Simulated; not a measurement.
# Charge states of V_P in BP

A P vacancy (V_P) in BP (F4̄3m), in a supercell of 64 atoms. The total energies were computed with r²SCAN. Formation energies are given with chemical potentials of the pure elements. For P this is the P-rich limit, where the defect costs the most; under B-rich conditions every energy is 0.97 eV lower. The solid line is the lowest formation energy, dotted lines continue each charge state, and the slope is the charge.

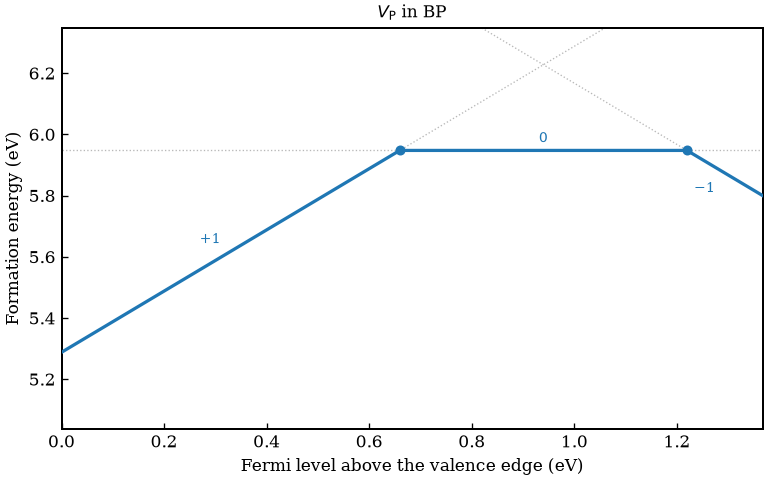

As the Fermi level rises through the gap, the lowest state goes +1 → 0 → −1. The transition levels are ε(+1/0) = 0.66 eV and ε(0/−1) = 1.22 eV, counted from the valence edge. ε(0/−1) lies so close to a band edge that a cell of 64 atoms can't tell it from a shallow level.

| charge state | formation energy at the valence edge (eV) | at the conduction edge (eV) |
| --- | --- | --- |
| +1 | 5.29 | 6.66 |
| 0 | 5.95 | 5.95 |
| −1 | 7.17 | 5.80 |

Charge states from +3 to −1 were run. In charge states +3 and +2 carriers would sit in a band of the host, so they are left out. Charged states carry corrections for the periodic images and the potential's zero, of up to 0.53 eV. The gap is 1.37 eV in r²SCAN, as a rule still less than the measured one.

Wall times in the study that this comes from, which may hold more runs than are used here, all on 4 threads of Arm Neoverse V1, shared host:

| run | level | formula | atoms | charge | k-mesh | cutoff | runs | wall time |
| --- | --- | --- | --- | --- | --- | --- | --- | --- |
| relaxation of atoms | r2SCAN | B32P31 | 63 | -1 to +3 | 1×1×1 | 500 eV | 3 | 63 s to 2.1 min each |
| relaxation of atoms | r2SCAN, spin-polarised | B32P31 | 63 | -1 to +3 | 1×1×1 | 500 eV | 4 | 2.6 to 5.7 min each |
| relaxation of atoms and bands | r2SCAN | BP | 8 | 0 | 2×2×2 | 500 eV | 1 | 16 s |
| SCF, from a saved state | r2SCAN | B32P31 | 63 | -1 to +3 | 2×2×2 | 500 eV | 3 | 62 to 75 s each |
| SCF, from a saved state | r2SCAN, spin-polarised | B32P31 | 63 | 0 | 2×2×2 | 500 eV | 6 | 2.9 to 3.4 min each |
| SCF and fields at the nuclei, from a saved state | r2SCAN, spin-polarised | B32P31 | 63 | -1 to +3 | 2×2×2 | 500 eV | 4 | 3.1 to 3.7 min each |
| SCF and bands | r2SCAN | BP | 8 | 0 | 4×4×4 | 500 eV | 1 | 16 s |
| place-levels (post-processing) | r2SCAN | B32P31 | 63 | 0 | – | – | 1 | 0.89 s |

Each time is that of one step. Some steps read the files of earlier runs, which need not all be listed here.
